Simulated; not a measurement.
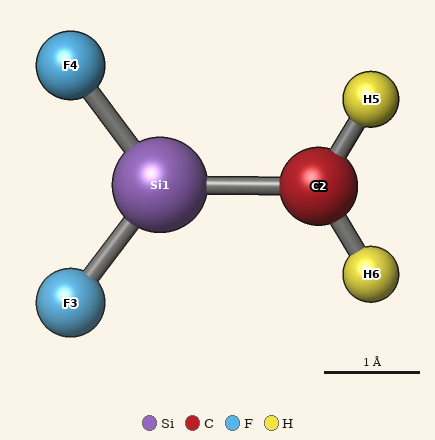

The structure (ball-and-stick view, seen on its broad side; atoms are numbered from 1 in the order of the input). Bond lengths as drawn: C–H 1.08 Å, C–Si 1.67 Å and F–Si 1.57 Å.

Phonon calculation, with input and output: CH2F2Si

- system: CH2F2Si
- method: RKS PBE0-D4/def2-TZVP

The geometry comes from this level: PBE0-D4/def2-TZVP. Figures and captions count atoms from 1; the log counts them from 0 in places.

## Input file
```yaml
crystal:
  periodic: [false, false, false]
  atoms:
    - {symbol: Si, position_ang: [-0.457575, 0.550992, 0.196986]}
    - {symbol: C, position_ang: [0.361511, 0.769014, -1.245122]}
    - {symbol: F, position_ang: [0.023885, 0.988477, 1.630579]}
    - {symbol: F, position_ang: [-1.862699, -0.132281, 0.389705]}
    - {symbol: H, position_ang: [-0.063794, 0.427675, -2.178556]}
    - {symbol: H, position_ang: [1.327414, 1.254194, -1.263362]}
basis:
  gaussian: {orbitals: def2-TZVP}
hamiltonian: {xc: pbe0, dispersion: d4}
phonons: {temperatures: {t_min: 298.15, t_max: 900, t_step: 200}}
```

Command:
```bash
dft run in.yaml --threads 2 --pin off --events-out ev --progress --plain --max-ram 4352MiB
```

## Log
```
Functional definition: PBE0
  name "PBE0"
  cite "Adamo & Barone, J. Chem. Phys. 110, 6158 (1999) doi:10.1063/1.478522"
  cite "Perdew, Burke & Ernzerhof, Phys. Rev. Lett. 77, 3865 (1996) doi:10.1103/PhysRevLett.77.3865"
  parent pbe
  parameter a = 0.25
  parameter kappa = 0.804
  parameter beta = 0.06672455060314922
  exchange = (1 - a)*pbe_x(kappa = kappa, mu = beta*pi^2/3) + a*exact_x
  correlation = pbe_c(beta = beta)
848 factors; their error is unknown
mean field evaluation 1: about -14366.4070 eV, gradient 6.8e1 eV
mean field evaluation 2: about -14354.3605 eV, gradient 8.8e1 eV
mean field evaluation 4: about -14375.7937 eV, gradient 8.3e0 eV
mean field evaluation 8: about -14375.9516 eV, gradient 2.3e-1 eV
mean field evaluation 16: about -14375.9516 eV, gradient 1.4e-5 eV
mean field -14375.95163818 eV, -528.3064783330 hartree, gradient 1.4e-5 eV, S^2 0.000000; 0 other end points of the search recorded, 0 dependent functions left out
the calculation of the forces begins
reference -14375.95166326 eV, -528.3064792547 hartree; 20, 20 occupied and 122, 122 virtual orbitals, 848 factors
these checks for a lower state are left out or cut short: stability, starts, cluster_reference, orbital_swaps, neighbouring_geometries, increment
848 factors; their error is unknown
mean field -14375.95149172 eV, -528.3064729507 hartree, gradient 2.8e-6 eV, S^2 0.000000; 0 other end points of the search recorded, 0 dependent functions left out
[... from here on the field's lines of each further geometry are left out, up to the last ...]
the calculation of the forces begins
reference -14375.95164902 eV, -528.3064787316 hartree; 20, 20 occupied and 122, 122 virtual orbitals, 848 factors
these checks for a lower state are left out or cut short: stability, starts, cluster_reference, orbital_swaps, neighbouring_geometries, increment
848 factors; their error is unknown
mean field -14375.95162964 eV, -528.3064780192 hartree, gradient 1.1e-6 eV, S^2 0.000000; 0 other end points of the search recorded, 0 dependent functions left out
the calculation of the forces begins
reference -14375.95165472 eV, -528.3064789408 hartree; 20, 20 occupied and 122, 122 virtual orbitals, 848 factors
Total energy: -14376.03444066 eV, -528.3095212681 hartree
Atom 0 at    -0.457575     0.550992     0.196986 Å, force    -0.000104     0.000056     0.000499 eV/Å
Atom 1 at     0.361511     0.769014    -1.245122 Å, force     0.000312     0.000021    -0.000578 eV/Å
Atom 2 at     0.023885     0.988477     1.630579 Å, force    -0.000221    -0.000118    -0.000048 eV/Å
Atom 3 at    -1.862699    -0.132281     0.389705 Å, force     0.000100     0.000043     0.000087 eV/Å
Atom 4 at    -0.063794     0.427675    -2.178556 Å, force     0.000065     0.000077     0.000097 eV/Å
Atom 5 at     1.327414     1.254194    -1.263362 Å, force    -0.000152    -0.000080    -0.000056 eV/Å
Dipole moment:     0.007612     0.002003    -0.013422 e Å
Vibrations: 231.57 243.79 329.39 514.40 607.30 703.80 794.82 997.11 1125.13 1349.78 3191.26 3296.95 cm⁻¹, zero-point energy 0.829782 eV
```

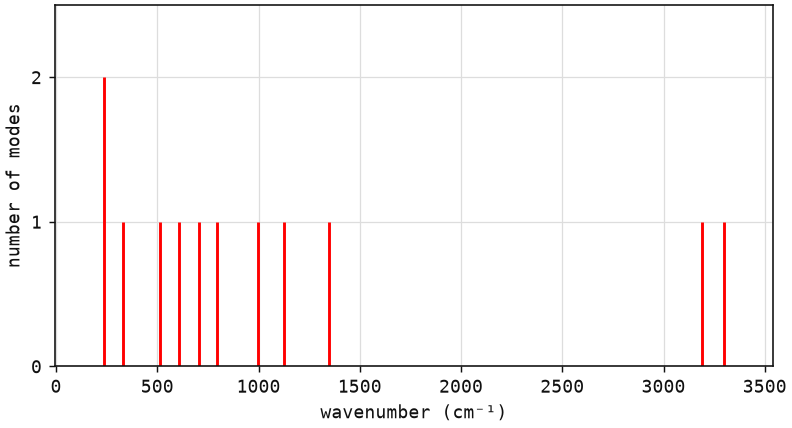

Harmonic vibrational wavenumbers from the force constants; neighbouring modes closer than 14 cm⁻¹ are counted in one stick. 12 modes from 232 to 3297 cm⁻¹, none imaginary.

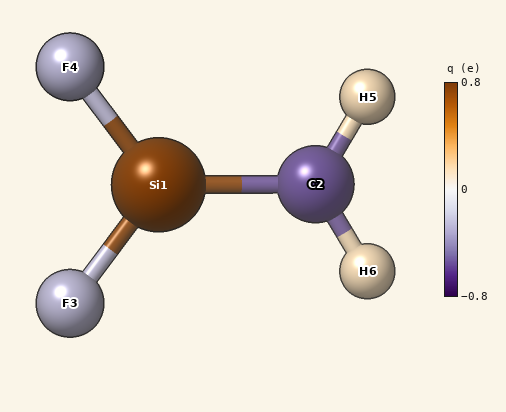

Mulliken charges, as the colour of each atom (ball-and-stick view, seen at a tilt; atoms are numbered from 1 in the order of the input). By element: Si +0.76, C −0.55, F −0.27 and H +0.16 e.

## Summary

| quantity | value |
| --- | --- |
| outcome | converged |
| total energy | −14376.0344 eV |
| mean-field energy | −14375.9517 eV |
| dispersion energy | −0.0828 eV |
| largest force (length of the vector) | 0.001 eV/Å |
| dipole moment | 0.07 D |
| hardware | 2 threads of AMD EPYC, 15 GiB of memory available, shared host |
| wall time | 27 s (CPU time 51 s) |
| peak memory | 0.41 GiB |
